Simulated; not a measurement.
# Optical spectrum of TePtS (model structure), level by level, part 2 of 2

Settings are changed, step by step, from a base run on TePtS (model structure). The structure is a model built here, which may or may not match a known phase.

DFT, PBE, plane-wave PAW, default files, scalar-relativistic, independent-particle optical response without local fields.

So far. Step 4 (Scissors of 1 eV): The static polarisability goes from 9.84 to 6.85 Å, the least direct gap goes from 1.26 to 2.26 eV, the onset goes from 1.26 to 2.26 eV and the strongest peak, at 5.85 eV before, now lies at 2.50 eV, at about the same cost.

**6. Spin-orbit coupling**

Spin-orbit coupling splits p, d and f bands, most on heavy atoms, and doubles the states to solve for.

This step: DFT, PBE, plane-wave PAW, default files, with spin-orbit coupling, independent-particle optical response without local fields.

Contents of input.yaml:

```yaml
crystal:
  lattice:
    - [3.8093422439, -2.9e-09, 0.0]
    - [-1.9046711194, 3.2989871564, 0.0]
    - [0.0, 0.0, 28.9357941462]
  atoms:
    - { symbol: Pt, position: [0.3333333333, 0.6666666667, 0.3259597467] }
    - { symbol: Te, position: [0.0, 0.0, 0.276305761] }
    - { symbol: S, position: [0.6666666667, 0.3333333333, 0.367006632] }
  periodic: [true, true, false]
kpoints:
  mp_grid: { grid: [8, 8, 1] }
scf:
  occupations: { method: fixed }
hamiltonian:
  xc: pbe
  pseudopotentials: { kind: paw_fr }
magnetization:
  noncollinear: true
  spin_orbit: true
output:
  optics:
    e_range: [0, 10]
    de: 0.05
    sigma: 0.1
    nscf_kmesh: { grid: [15, 15, 1] }
    bands: { spectra_wanted_up_to: 10 }
```

On the command line:

```
dft run input.yaml --threads 4 --pin off --max-ram 8192MiB --backend cpu --events-out ev --progress --plain --runs-dir out
```

Numbers of over 12 decimals in the logs are rounded to 6 here.

Output:

```text
[...]
Crystal: 3 atoms, lattice volume = 363.635 Å³
Basis set: ecut = 420 eV, 7105 PW (Γ)
Bands: 48, of which v1, the nominal top of the filled ones, is band 40 counted from 1 (39 counted from 0)
[...]
k-points: 10 of 64 (time reversal used)
[...]
SCF 1 converged in 16 iterations: F = -20443.184838 eV  dr2 = 7.08e-12
[...]
SCF converged after 16 iterations
Magnetization: |M| = 0.0000 μB,  M = (+0.0000, +0.0000, +0.0000) μB
[...]
Free energy (F): -20443.184838 eV
[...]
Fermi energy:    -5.377862 eV
[...]
(head of the table of spectra)
# eps_inf(xx yy zz) = 5.281876 5.281876 2.629403
# eps_inf_bands = all
# eps_inf_summed_bands(xx yy zz) = 5.235002 5.235002 2.577145
# eps_inf_completed(xx yy zz) = 5.281876 5.281876 2.629403
# k_sum = mesh_cells
# eps2_relative_error = 0.0007
# eps_inf_relative_error = 0.0040
# f_sum_n_eff(xx yy zz) = 19.436311 19.436311 18.780628 of n_electrons = 40.000000
# f_sum_n_eff_momentum_only(xx yy zz) = 16.349981 16.349981 15.870764
# n_bands = 102
# n_bands_set_by = photon_energy
# valid_up_to_ev = 14.393556
# evaluated_top_ev = 116.400000
# all_electron_strengths = true
# band_completion = completed
# lanczos_steps = 10
# wanted_up_to_ev = 10.000000
# change_inside_cells = 0.0010 (estimated)
```

It took 2.1 min on 4 threads of AMD EPYC 9R45, shared host; peak memory 3 GiB.

This step gave:

| Quantity | Value |
| --- | --- |
| static polarisability along x | 9.860 Å |
| onset (0.5 % absorbance, or the direct gap if higher) | 1.090 eV |
| strongest absorbance peak | 5.631 eV |
| peak absorbance | 15.44 % |
| least direct gap on the mesh | 1.090 eV |
| bands summed | 102 |
| spectra valid up to | 14.39 eV |
| program's estimate of the k-sum error in Im epsilon | 0.07 % |
| electrons in the f-sum | 19.44 |

The absorbance of the free sheet has structure finer than the step of the table below, so its rows give means over 0.5 eV, whole bins alone (the curve runs from 0 to 10 eV). Peaks (eV: height): base run 1.50: 14.0, 2.75: 15.6, 3.70: 9.35, 4.75: 8.12, 5.85: 17.7, 9.10: 8.40; spin-orbit coupling 3.05: 13.5, 5.65: 15.4, 9.00: 8.29.

The runs together. Absorbance of the free sheet against photon energy; means over each step:

```
photon energy (eV)  base run (%)  spin-orbit coupling (%)
               0.5             0                        0
               1.0          1.19                     2.71
               1.5          12.6                     10.8
               2.0          11.8                     10.7
               2.5          12.2                     12.3
               3.0          13.0                     12.2
               3.5          7.75                     8.90
               4.0          7.17                     7.59
               4.5          6.84                     7.29
               5.0          7.13                     8.51
               5.5          13.8                     14.0
               6.0          14.8                     12.9
               6.5          13.2                     12.6
               7.0          7.81                     8.57
               7.5          5.99                     6.82
               8.0          5.44                     6.04
               8.5          5.84                     6.41
               9.0          7.73                     7.75
               9.5          7.54                     7.74
```

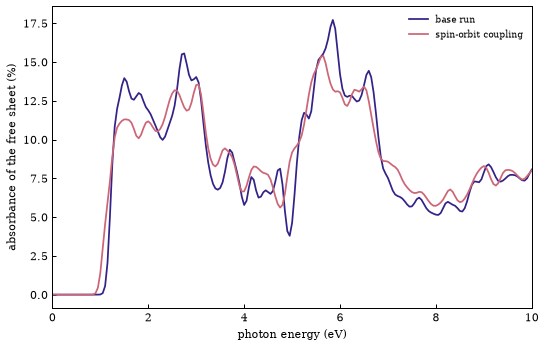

Absorbance of the free sheet against photon energy.

The static polarisability hardly moves (9.840 to 9.860 Å), the least direct gap goes from 1.26 to 1.09 eV, the onset goes from 1.26 to 1.09 eV and the strongest peak goes from 5.85 to 5.63 eV, at 6.0 times the base run's time.

**7. Functional LDA**

The cell stays as it is, so only the potential changes with the functional.

This step: DFT, LDA, plane-wave PAW, default files, scalar-relativistic, independent-particle optical response without local fields.

input.yaml, as its differences from that of step 6:

```diff
@@ -15,7 +15,4 @@
 hamiltonian:
-  xc: pbe
-  pseudopotentials: { kind: paw_fr }
-magnetization:
-  noncollinear: true
-  spin_orbit: true
+  xc: lda
+  pseudopotentials: { kind: paw }
 output:
```

Output:

```text
[...]
Crystal: 3 atoms, lattice volume = 363.635 Å³
Basis set: ecut = 420 eV, 7105 PW (Γ)
Bands: 24, of which v1, the nominal top of the filled ones, is band 20 counted from 1 (19 counted from 0)
[...]
k-points: 10 of 64 (time reversal used)
[...]
SCF 1 converged in 16 iterations: F = -19942.347321 eV  dr2 = 7.61e-13
[...]
SCF converged after 16 iterations
Free energy (F): -19942.347321 eV
[...]
Fermi energy:    -5.730441 eV
[...]
(head of the table of spectra)
# eps_inf(xx yy zz) = 5.581971 5.581971 2.703380
# eps_inf_bands = all
# eps_inf_summed_bands(xx yy zz) = 5.535266 5.535266 2.651675
# eps_inf_completed(xx yy zz) = 5.581971 5.581971 2.703380
# k_sum = mesh_cells
# eps2_relative_error = 0.0011
# eps_inf_relative_error = 0.0039
# f_sum_n_eff(xx yy zz) = 19.495970 19.495970 18.870019 of n_electrons = 40.000000
# f_sum_n_eff_momentum_only(xx yy zz) = 16.380113 16.380113 15.940319
# n_bands = 51
# n_bands_set_by = photon_energy
# valid_up_to_ev = 14.580831
# evaluated_top_ev = 116.550000
# all_electron_strengths = true
# band_completion = completed
# lanczos_steps = 10
# wanted_up_to_ev = 10.000000
# change_inside_cells = 0.0011 (estimated)
```

It took 21 s on 4 threads; peak memory 1.4 GiB; 79 s of CPU time.

This step gave:

* static polarisability along x: 10.55 Å
* onset (0.5 % absorbance, or the direct gap if higher): 1.193 eV
* strongest absorbance peak: 5.762 eV
* peak absorbance: 17.07 %
* least direct gap on the mesh: 1.193 eV
* bands summed: 51
* spectra valid up to: 14.58 eV
* program's estimate of the k-sum error in Im epsilon: 0.11 %
* electrons in the f-sum: 19.50

The absorbance of the free sheet has structure finer than the step of the table below, so its rows give means over 0.5 eV, whole bins alone (the curve runs from 0 to 10 eV). Peaks (eV: height): base run 1.50: 14.0, 2.75: 15.6, 3.70: 9.35, 4.75: 8.12, 5.85: 17.7, 9.10: 8.40; functional LDA 1.45: 14.2, 2.70: 15.5, 3.65: 9.40, 4.70: 8.23, 5.75: 17.1, 9.00: 8.10.

The runs together. Table of absorbance of the free sheet by photon energy; means over each step:

```
photon energy (eV)  base run (%)  functional LDA (%)
               0.5             0                   0
               1.0          1.19                2.57
               1.5          12.6                13.0
               2.0          11.8                11.5
               2.5          12.2                12.5
               3.0          13.0                12.3
               3.5          7.75                7.89
               4.0          7.17                7.06
               4.5          6.84                7.11
               5.0          7.13                8.24
               5.5          13.8                14.9
               6.0          14.8                14.1
               6.5          13.2                12.9
               7.0          7.81                7.31
               7.5          5.99                5.70
               8.0          5.44                5.55
               8.5          5.84                5.84
               9.0          7.73                7.70
               9.5          7.54                7.57
```

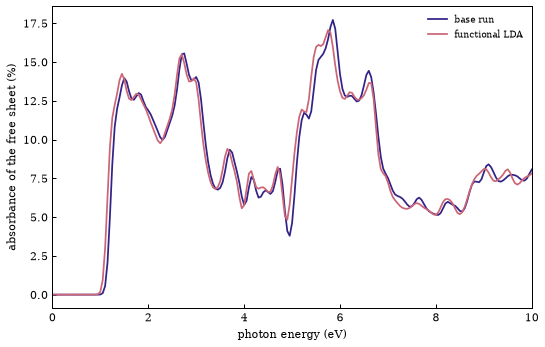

Absorbance of the free sheet, plotted against photon energy.

The static polarisability goes from 9.84 to 10.6 Å, the least direct gap goes from 1.26 to 1.19 eV, the onset goes from 1.26 to 1.19 eV and the strongest peak goes from 5.85 to 5.76 eV, at about the same cost.

**8. Uniaxial strain, x +2.0 %**

Deforming the cell changes overlaps and with them gaps and oscillator strengths.

This step: DFT, PBE, plane-wave PAW, default files, scalar-relativistic, independent-particle optical response without local fields.

input.yaml, as its differences from that of step 7:

```diff
@@ -2,4 +2,4 @@
   lattice:
-    - [3.8093422439, -2.9e-09, 0.0]
-    - [-1.9046711194, 3.2989871564, 0.0]
+    - [3.8855290888, -2.9e-09, 0.0]
+    - [-1.9427645418, 3.2989871564, 0.0]
     - [0.0, 0.0, 28.9357941462]
@@ -15,3 +15,3 @@
 hamiltonian:
-  xc: lda
+  xc: pbe
   pseudopotentials: { kind: paw }
@@ -22,3 +22,3 @@
     sigma: 0.1
-    nscf_kmesh: { grid: [15, 15, 1] }
+    nscf_kmesh: { grid: [14, 14, 1] }
     bands: { spectra_wanted_up_to: 10 }
```

Output:

```text
[...]
Crystal: 3 atoms, lattice volume = 370.908 Å³
Basis set: ecut = 420 eV, 7265 PW (Γ)
Bands: 24, of which v1, the nominal top of the filled ones, is band 20 counted from 1 (19 counted from 0)
[...]
k-points: 21 of 64 (time reversal used)
[...]
SCF 1 converged in 13 iterations: F = -20405.846362 eV  dr2 = 6.03e-12
[...]
SCF converged after 13 iterations
Free energy (F): -20405.846362 eV
[...]
Fermi energy:    -5.505085 eV
[...]
(head of the table of spectra)
# eps_inf(xx yy zz) = 5.550803 5.221598 2.669901
# eps_inf_bands = all
# eps_inf_summed_bands(xx yy zz) = 5.504687 5.175611 2.619030
# eps_inf_completed(xx yy zz) = 5.550803 5.221598 2.669901
# k_sum = mesh_cells
# eps2_relative_error = 0.0012
# eps_inf_relative_error = 0.0040
# f_sum_n_eff(xx yy zz) = 19.377519 19.414277 18.771882 of n_electrons = 40.000000
# f_sum_n_eff_momentum_only(xx yy zz) = 16.288109 16.298796 15.844040
# n_bands = 52
# n_bands_set_by = photon_energy
# valid_up_to_ev = 14.596287
# evaluated_top_ev = 116.450000
# all_electron_strengths = true
# band_completion = completed
# lanczos_steps = 10
# wanted_up_to_ev = 10.000000
# change_inside_cells = 0.0012 (estimated)
```

It took 40 s on 4 threads; peak memory 1.9 GiB; 2.6 min of CPU time.

This step gave:

| Quantity | Value |
| --- | --- |
| static polarisability along x | 10.48 Å |
| onset (0.5 % absorbance, or the direct gap if higher) | 1.167 eV |
| strongest absorbance peak | 5.759 eV |
| peak absorbance | 17.28 % |
| least direct gap on the mesh | 1.167 eV |
| bands summed | 52 |
| spectra valid up to | 14.60 eV |
| program's estimate of the k-sum error in Im epsilon | 0.12 % |
| electrons in the f-sum | 19.38 |

The atoms keep their fractional positions in the strained cell; they aren't relaxed.

The static polarisability goes from 9.84 to 10.5 Å, the least direct gap goes from 1.26 to 1.17 eV, the onset goes from 1.26 to 1.17 eV and the strongest peak goes from 5.85 to 5.76 eV, at 1.9 times the base run's time.

**9. Cost and result**

Missteps, static runs and runs along another axis are left out of this table.

Times are for 4 threads of AMD EPYC 9R45, shared host. The series side by side:

```
no.                        run  static polarisability along x (Å)  onset (0.5 % absorbance, or the direct gap if higher) (eV)  strongest absorbance peak (eV)     time  memory (GiB)
  1                   spectrum                              9.840                                                       1.259                           5.847     21 s           1.4
  2           scissors of 1 eV                              6.848                                                       2.259                           2.499     20 s           1.4
  3        spin-orbit coupling                              9.860                                                       1.090                           5.631  2.1 min           3.0
  4             functional LDA                              10.55                                                       1.193                           5.762     21 s           1.4
  5  uniaxial strain, x +2.0 %                              10.48                                                       1.167                           5.759     40 s           1.9
```

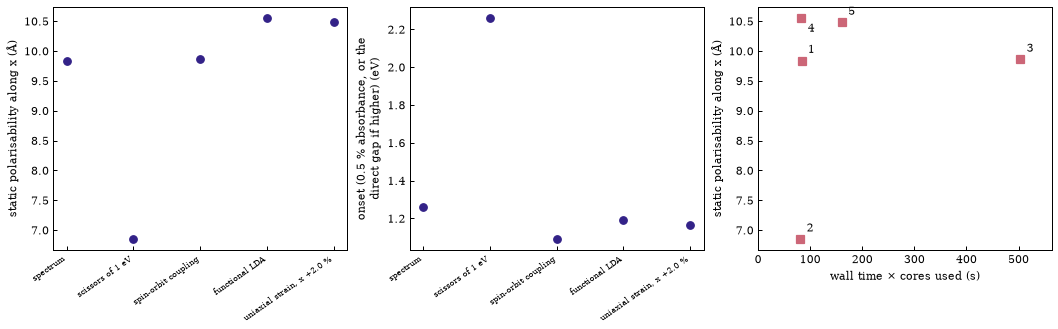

The series as plots; the last panel sets the first result against cost, with the runs numbered as in the table.

**10. Results**

```yaml
static_polarisability_along_x: 9.84 Å
onset_0p5_absorbance_or_the_direct_gap_if_higher: 1.26 eV
strongest_absorbance_peak: 5.85 eV
peak_absorbance: 17.7 %
```

The static polarisability, missteps apart, moves most in “scissors of 1 eV” (-30 %), “functional LDA” (+7 %) and “uniaxial strain, x +2.0 %” (+6 %). It changes by under 1 % in “spin-orbit coupling”. Lines 0.1 eV wide carry a tail of absorption under the direct gap, past the threshold already at 1.09 eV. Across the runs of step 9 the static polarisability along x runs from 6.85 Å (scissors of 1 eV) to 10.6 Å (functional LDA), while the wall time spans a factor of 6.2. Excitons and phonon-assisted transitions are missing, and so are local fields; PBE gaps are as a rule too small, which pulls the onset down and the polarisability up. In the base run ε includes the program's bounded estimate of what the bands above those summed add. Spin-orbit coupling is left out of the base run although heavy atoms are present. In the base run the cell is 28.9 Å high, and the in-plane polarisability is (ε − 1) times that height over 4π; a run in another cell uses its own height.

[Logs are printed without paths, hosts, clocks, repeated set-up lines and the standing remarks that a program may print on its own settings, such as how far it seeks lower states.]

[Hosts, paths, dates, database ids (printed as entryN), source tags and the programs' standing remarks are cut or masked in the printed files.]
